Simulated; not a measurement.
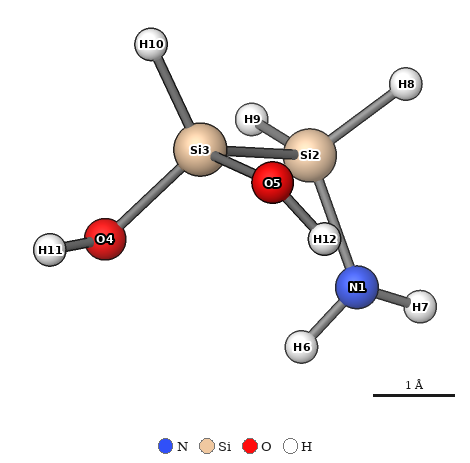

*The structure as given in the input (ball-and-stick view, seen at a tilt; atoms are numbered from 1 in the order of the input).*

Bond lengths as drawn: H–N 1.01 Å, H–O 0.96 Å, H–Si 1.49 to 1.50 Å, N–Si 1.73 Å, O–Si 1.65 Å and Si–Si 2.34 Å.

# Molecular dynamics of Si₂NH₇O₂ (part 1 of 2)

The run: molecular dynamics of Si₂NH₇O₂. Method and program: RKS r2SCAN-d3bj/def2-SVP.

The geometry comes from this level: PBE0-D4/def2-TZVP. Figures and captions count atoms from 1; the log counts them from 0 in places.

Log:
```
Warning: the engine holds no damping parameters fitted to this dispersion correction and functional, so the run takes those fitted to r2scan beside the three-body term, which d3bj leaves out (hamiltonian.dispersion, under Limitations)
Functional definition: r2SCAN
  name "r2SCAN"
  cite "Furness, Kaplan, Ning, Perdew & Sun, J. Phys. Chem. Lett. 11, 8208 (2020) doi:10.1021/acs.jpclett.0c02405"
  cite "Furness, Kaplan, Ning, Perdew & Sun, J. Phys. Chem. Lett. 11, 9248 (2020) doi:10.1021/acs.jpclett.0c03077"
  parent r2scan
  parameter k0 = 0.174
  parameter k1 = 0.065
  parameter a1 = 4.9479
  exchange = r2scan_x(k0 = k0, k1 = k1, a1 = a1)
  correlation = r2scan_c
1256 factors; their error is unknown
mean field evaluation 1: about -21429.3535 eV, gradient 8.5e1 eV
mean field evaluation 2: about -21394.7069 eV, gradient 1.5e2 eV
mean field evaluation 4: about -21442.4651 eV, gradient 5.6e0 eV
mean field evaluation 8: about -21442.5380 eV, gradient 3.1e-1 eV
mean field evaluation 16: about -21442.4532 eV, gradient 1.9e-4 eV
mean field -21442.45322614 eV, -787.9956218440 hartree, gradient 7.8e-6 eV, S^2 0.000000; 0 other end points of the search recorded, 0 dependent functions left out
the calculation of the forces begins
reference -21442.45323742 eV, -787.9956222585 hartree; 29, 29 occupied and 84, 84 virtual orbitals, 1256 factors
md step     0: t =     0.00 fs  T =   700.0 K  F+E_penalty+E_count = -21442.53038236 eV  E_kin = 0.904820 eV  conserved = -21441.62556237 eV  (28 SCF iters)
these checks for a lower state are left out or cut short: starts, cluster_reference, orbital_swaps, neighbouring_geometries, increment
1256 factors; their error is unknown
mean field -21442.41970529 eV, -787.9943899754 hartree, gradient 1.2e-5 eV, S^2 0.000000; 0 other end points of the search recorded, 0 dependent functions left out
[... from here on the field's lines of each further geometry are left out, up to the last ...]
md step     1: t =     0.50 fs  T =   675.0 K  F+E_penalty+E_count = -21442.49686579 eV  E_kin = 0.872500 eV  conserved = -21441.62436624 eV  (29 SCF iters)
md step     2: t =     1.00 fs  T =   618.5 K  F+E_penalty+E_count = -21442.42169686 eV  E_kin = 0.799409 eV  conserved = -21441.62228816 eV  (30 SCF iters)
md step     3: t =     1.50 fs  T =   553.4 K  F+E_penalty+E_count = -21442.33580628 eV  E_kin = 0.715349 eV  conserved = -21441.62045753 eV  (30 SCF iters)
md step     4: t =     2.00 fs  T =   500.2 K  F+E_penalty+E_count = -21442.26643342 eV  E_kin = 0.646524 eV  conserved = -21441.61990910 eV  (30 SCF iters)
md step     5: t =     2.50 fs  T =   465.2 K  F+E_penalty+E_count = -21442.22198727 eV  E_kin = 0.601299 eV  conserved = -21441.62068839 eV  (29 SCF iters)
md step     6: t =     3.00 fs  T =   440.4 K  F+E_penalty+E_count = -21442.19117357 eV  E_kin = 0.569289 eV  conserved = -21441.62188413 eV  (30 SCF iters)
md step     7: t =     3.50 fs  T =   412.8 K  F+E_penalty+E_count = -21442.15605316 eV  E_kin = 0.533530 eV  conserved = -21441.62252302 eV  (30 SCF iters)
md step     8: t =     4.00 fs  T =   374.6 K  F+E_penalty+E_count = -21442.10653316 eV  E_kin = 0.484264 eV  conserved = -21441.62226935 eV  (30 SCF iters)
md step     9: t =     4.50 fs  T =   328.4 K  F+E_penalty+E_count = -21442.04594284 eV  E_kin = 0.424552 eV  conserved = -21441.62139051 eV  (30 SCF iters)
md step    10: t =     5.00 fs  T =   284.0 K  F+E_penalty+E_count = -21441.98748665 eV  E_kin = 0.367121 eV  conserved = -21441.62036559 eV  (30 SCF iters)
md step    11: t =     5.50 fs  T =   253.3 K  F+E_penalty+E_count = -21441.94702437 eV  E_kin = 0.327432 eV  conserved = -21441.61959224 eV  (30 SCF iters)
md step    12: t =     6.00 fs  T =   245.6 K  F+E_penalty+E_count = -21441.93671253 eV  E_kin = 0.317407 eV  conserved = -21441.61930504 eV  (31 SCF iters)
md step    13: t =     6.50 fs  T =   264.2 K  F+E_penalty+E_count = -21441.96107057 eV  E_kin = 0.341469 eV  conserved = -21441.61960202 eV  (31 SCF iters)
md step    14: t =     7.00 fs  T =   305.5 K  F+E_penalty+E_count = -21442.01530566 eV  E_kin = 0.394832 eV  conserved = -21441.62047392 eV  (31 SCF iters)
md step    15: t =     7.50 fs  T =   358.8 K  F+E_penalty+E_count = -21442.08558713 eV  E_kin = 0.463807 eV  conserved = -21441.62178011 eV  (30 SCF iters)
md step    16: t =     8.00 fs  T =   408.8 K  F+E_penalty+E_count = -21442.15158502 eV  E_kin = 0.528390 eV  conserved = -21441.62319537 eV  (29 SCF iters)
md step    17: t =     8.50 fs  T =   439.2 K  F+E_penalty+E_count = -21442.19191048 eV  E_kin = 0.567699 eV  conserved = -21441.62421138 eV  (30 SCF iters)
md step    18: t =     9.00 fs  T =   439.3 K  F+E_penalty+E_count = -21442.19216021 eV  E_kin = 0.567859 eV  conserved = -21441.62430100 eV  (29 SCF iters)
md step    19: t =     9.50 fs  T =   409.5 K  F+E_penalty+E_count = -21442.15268288 eV  E_kin = 0.529374 eV  conserved = -21441.62330913 eV  (29 SCF iters)
the calculation of the forces begins
reference -21442.01315274 eV, -787.9794494446 hartree; 29, 29 occupied and 84, 84 virtual orbitals, 1256 factors
1256 factors; their error is unknown
mean field evaluation 192: about -21442.0131 eV, gradient 8.9e-3 eV
mean field -21442.01314161 eV, -787.9794490356 hartree, gradient 1.4e-5 eV, S^2 0.000000; 1 other end points of the search recorded, 0 dependent functions left out
the calculation of the forces begins
reference -21442.01315274 eV, -787.9794494446 hartree; 29, 29 occupied and 84, 84 virtual orbitals, 1256 factors
md step    20: t =    10.00 fs  T =   362.5 K  F+E_penalty+E_count = -21442.09029722 eV  E_kin = 0.468522 eV  conserved = -21441.62177531 eV  (28 SCF iters)
```

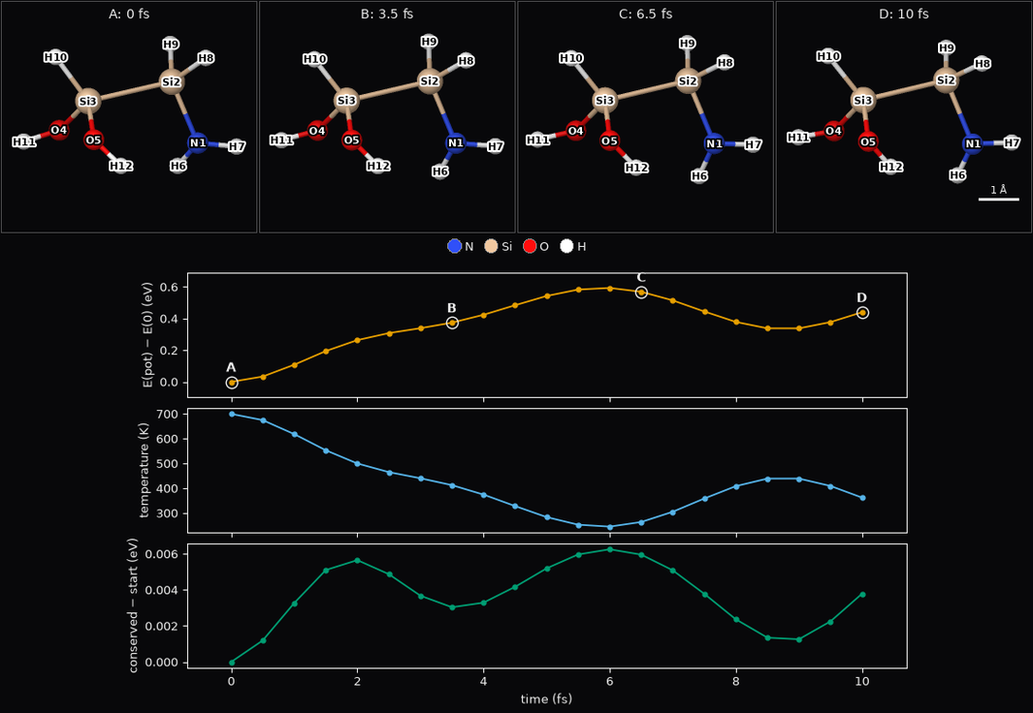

*Frames of the molecular dynamics (ball-and-stick, seen at a tilt) above the curves, on which the letters mark them.*

The trajectory kept here has 21 frames over 10 fs. The temperature starts at 700 K, ranges from 246 to 700 K and averages 343 K over the second half. The potential energy ends 0.440 eV above its first value. The conserved quantity stays within 0.0063 eV. After an unweighted best fit of the last frame on the first, the root-mean-square displacement is 0.16 Å, and H6 has moved furthest (0.34 Å).

```
Total energy: -21442.09030835 eV, -787.9822848610 hartree
Atom 0 at    -1.257751     1.004812     1.024459 Å, force     1.498008    -0.497473     1.626915 eV/Å
Atom 1 at    -0.111162    -0.334629     1.306490 Å, force    -0.921201     1.585707    -1.249986 eV/Å
Atom 2 at     0.908298    -0.538783    -0.797265 Å, force     0.893860    -1.231004    -0.740623 eV/Å
Atom 3 at    -0.379058    -0.988359    -1.778324 Å, force    -0.319224     0.705645     2.374883 eV/Å
Atom 4 at     1.505751     0.935355    -1.322231 Å, force     0.910793    -1.190885     0.118749 eV/Å
Atom 5 at    -1.897455     1.174282     0.297563 Å, force    -0.974945    -0.240829    -1.296654 eV/Å
Atom 6 at    -1.643493     1.351330     1.901532 Å, force    -0.011969     0.194563    -0.135415 eV/Å
Atom 7 at     0.794788     0.342929     2.243803 Å, force     0.409368    -0.300829     0.562117 eV/Å
Atom 8 at    -0.772737    -1.544520     1.812599 Å, force     0.078735    -0.590053     0.330062 eV/Å
Atom 9 at     2.133107    -1.479069    -0.991118 Å, force    -0.821112     0.462828     0.245043 eV/Å
Atom 10 at    -0.257239    -1.322316    -2.634725 Å, force     0.458189    -0.712310    -1.999804 eV/Å
Atom 11 at     0.764041     1.486035    -1.165585 Å, force    -1.200504     1.814640     0.164711 eV/Å
Dipole moment:    -0.378726    -0.026168    -0.016343 e Å
```

Trajectory as extended XYZ (Å, eV, eV/Å), 21 frames, from step=0 to step=20:
```
12
Properties=species:S:1:pos:R:3:forces:R:3 step=0 time_fs=0.0 energy=-21442.53038 temperature=700.0
N    -1.2703    0.9673    1.0393    0.2153   0.1972  -0.1406
Si   -0.1028   -0.2899    1.2924    0.1800  -0.1745  -0.1000
Si    0.8832   -0.5354   -0.8166    0.1789  -0.4026   0.5270
O    -0.3808   -1.0044   -1.7727   -0.6197  -0.1079  -0.0639
O     1.5290    0.9064   -1.2894    0.4232   0.3937  -0.2424
H    -1.9719    0.8128    0.3304   -0.2606  -0.0596  -0.2476
H    -1.6804    1.4259    1.8386   -0.1724   0.1655   0.2805
H     0.8757    0.2227    2.2909    0.0928   0.0447   0.0922
H    -0.6342   -1.5800    1.8316   -0.0259  -0.1678   0.0784
H     2.0134   -1.4911   -0.9515    0.1025  -0.0737   0.0165
H    -0.1990   -1.1737   -2.6992    0.0627  -0.0552  -0.2962
H     1.0151    1.6842   -1.0596   -0.1767   0.2403   0.0963
12
Properties=species:S:1:pos:R:3:forces:R:3 step=1 time_fs=0.5 energy=-21442.49687 temperature=675.0
N    -1.2693    0.9681    1.0378    0.4747   0.4074   0.4903
Si   -0.1027   -0.2915    1.2927    0.0047  -0.4697   0.1354
Si    0.8847   -0.5352   -0.8157   -0.0031  -0.3253   0.4570
O    -0.3799   -1.0035   -1.7735   -0.7307   0.0543   0.7410
O     1.5279    0.9074   -1.2911    0.7730  -0.2024  -0.3692
H    -1.9693    0.8432    0.3389   -0.6200  -0.2132  -0.7289
H    -1.6862    1.4238    1.8415   -0.0089   0.0698   0.1528
H     0.8788    0.2392    2.2926   -0.0268  -0.0641   0.0016
H    -0.6600   -1.6062    1.8401    0.2088   0.2908  -0.0939
H     2.0076   -1.4786   -0.9547    0.2785  -0.2402   0.0122
H    -0.2067   -1.1804   -2.6858    0.2114  -0.2030  -1.0520
H     1.0012    1.6613   -1.0651   -0.5613   0.8955   0.2537
12
Properties=species:S:1:pos:R:3:forces:R:3 step=2 time_fs=1.0 energy=-21442.42170 temperature=618.5
N    -1.2682    0.9690    1.0364    0.6536   0.5748   1.0372
Si   -0.1026   -0.2932    1.2930   -0.1497  -0.6903   0.3343
Si    0.8861   -0.5351   -0.8147   -0.1821  -0.2494   0.3854
O    -0.3791   -1.0026   -1.7743   -0.8165   0.2117   1.4435
O     1.5269    0.9084   -1.2928    1.0743  -0.6689  -0.4626
H    -1.9681    0.8731    0.3457   -0.8993  -0.3220  -1.1204
H    -1.6920    1.4218    1.8448    0.1547  -0.0288   0.0202
H     0.8818    0.2555    2.2943   -0.1399  -0.1705  -0.0839
H    -0.6852   -1.6316    1.8484    0.4157   0.6729  -0.2351
H     2.0024   -1.4668   -0.9579    0.4531  -0.4043   0.0072
H    -0.2140   -1.1876   -2.6750    0.3341  -0.3457  -1.7028
H     0.9860    1.6405   -1.0699   -0.8979   1.4206   0.3770
12
Properties=species:S:1:pos:R:3:forces:R:3 step=3 time_fs=1.5 energy=-21442.33581 temperature=553.4
N    -1.2670    0.9700    1.0351    0.6939   0.6902   1.4104
Si   -0.1026   -0.2950    1.2933   -0.2835  -0.8424   0.4945
Si    0.8876   -0.5351   -0.8137   -0.3464  -0.1822   0.3132
O    -0.3784   -1.0017   -1.7749   -0.8573   0.3271   1.8933
O     1.5260    0.9093   -1.2946    1.2366  -0.8984  -0.4908
H    -1.9690    0.9022    0.3498   -1.0284  -0.3873  -1.3518
H    -1.6974    1.4198    1.8482    0.3050  -0.1184  -0.0988
H     0.8845    0.2715    2.2958   -0.2421  -0.2717  -0.1603
H    -0.7094   -1.6554    1.8561    0.5924   0.9797  -0.3463
H     1.9984   -1.4559   -0.9611    0.6156  -0.5562   0.0027
H    -0.2204   -1.1957   -2.6682    0.4080  -0.4475  -2.0994
H     0.9686    1.6232   -1.0738   -1.0939   1.7071   0.4334
12
Properties=species:S:1:pos:R:3:forces:R:3 step=4 time_fs=2.0 energy=-21442.26643 temperature=500.2
N    -1.2657    0.9711    1.0341    0.5627   0.7603   1.5555
Si   -0.1025   -0.2968    1.2937   -0.3991  -0.9374   0.6166
Si    0.8890   -0.5350   -0.8126   -0.4835  -0.1311   0.2406
O    -0.3779   -1.0007   -1.7751   -0.8427   0.3665   1.9825
O     1.5253    0.9100   -1.2965    1.1909  -0.8369  -0.4354
H    -1.9724    0.9304    0.3506   -0.9652  -0.4230  -1.3827
H    -1.7021    1.4174    1.8513    0.4312  -0.1903  -0.1910
H     0.8866    0.2868    2.2969   -0.3300  -0.3654  -0.2247
H    -0.7323   -1.6769    1.8631    0.7396   1.2184  -0.4305
H     1.9958   -1.4464   -0.9643    0.7541  -0.6859   0.0000
H    -0.2258   -1.2048   -2.6665    0.4206  -0.4748  -2.1352
H     0.9485    1.6099   -1.0767   -1.0787   1.6996   0.4042
12
Properties=species:S:1:pos:R:3:forces:R:3 step=5 time_fs=2.5 energy=-21442.22199 temperature=465.2
N    -1.2642    0.9723    1.0334    0.2713   0.8010   1.4699
Si   -0.1025   -0.2987    1.2942   -0.5000  -0.9872   0.7033
Si    0.8904   -0.5350   -0.8115   -0.5819  -0.1028   0.1672
O    -0.3774   -0.9997   -1.7751   -0.7778   0.3140   1.6988
O     1.5248    0.9106   -1.2985    0.9247  -0.5122  -0.3017
H    -1.9782    0.9576    0.3482   -0.7145  -0.4501  -1.2192
H    -1.7058    1.4147    1.8539    0.5259  -0.2388  -0.2480
H     0.8880    0.3012    2.2975   -0.4017  -0.4496  -0.2751
H    -0.7533   -1.6954    1.8689    0.8600   1.3985  -0.4920
H     1.9950   -1.4385   -0.9675    0.8568  -0.7836   0.0008
H    -0.2303   -1.2150   -2.6698    0.3763  -0.4123  -1.7990
H     0.9259    1.6007   -1.0786   -0.8391   1.4231   0.2949
12
Properties=species:S:1:pos:R:3:forces:R:3 step=6 time_fs=3.0 energy=-21442.19117 temperature=440.4
N    -1.2627    0.9737    1.0329   -0.1266   0.8266   1.1980
Si   -0.1025   -0.3007    1.2947   -0.5901  -1.0021   0.7574
Si    0.8917   -0.5349   -0.8104   -0.6326  -0.1027   0.0922
O    -0.3771   -0.9986   -1.7748   -0.6811   0.1798   1.1323
O     1.5244    0.9111   -1.3005    0.4876  -0.0190  -0.1160
H    -1.9856    0.9837    0.3428   -0.3264  -0.4863  -0.9097
H    -1.7083    1.4113    1.8560    0.5849  -0.2609  -0.2659
H     0.8883    0.3145    2.2975   -0.4560  -0.5231  -0.3107
H    -0.7723   -1.7106    1.8736    0.9565   1.5292  -0.5346
H     1.9963   -1.4324   -0.9707    0.9140  -0.8416   0.0064
H    -0.2338   -1.2262   -2.6775    0.2947  -0.2701  -1.1816
H     0.9013    1.5949   -1.0799   -0.4249   0.9700   0.1323
12
Properties=species:S:1:pos:R:3:forces:R:3 step=7 time_fs=3.5 energy=-21442.15605 temperature=412.8
N    -1.2613    0.9752    1.0326   -0.5559   0.8438   0.8083
Si   -0.1026   -0.3027    1.2952   -0.6730  -0.9900   0.7818
Si    0.8929   -0.5349   -0.8093   -0.6309  -0.1336   0.0149
O    -0.3769   -0.9975   -1.7744   -0.5750  -0.0059   0.4287
O     1.5242    0.9116   -1.3025   -0.0351   0.5258   0.0868
H    -1.9938    1.0086    0.3352    0.1258  -0.5399  -0.5238
H    -1.7093    1.4074    1.8574    0.6070  -0.2558  -0.2439
H     0.8876    0.3266    2.2967   -0.4924  -0.5851  -0.3308
H    -0.7890   -1.7222    1.8771    1.0322   1.6190  -0.5619
H     1.9997   -1.4284   -0.9739    0.9196  -0.8555   0.0175
H    -0.2366   -1.2381   -2.6880    0.2003  -0.0781  -0.4295
H     0.8757    1.5914   -1.0808    0.0774   0.4552  -0.0483
```

Time and hardware: the run behind this (12 atoms in its input) took 47 s of wall time on 4 threads of Arm Neoverse V1. Launch command: `dft run in.yaml --threads 4 --pin off --events-out ev --progress --plain --max-ram 10444MiB`. The host was shared with other jobs. The program was a development build.
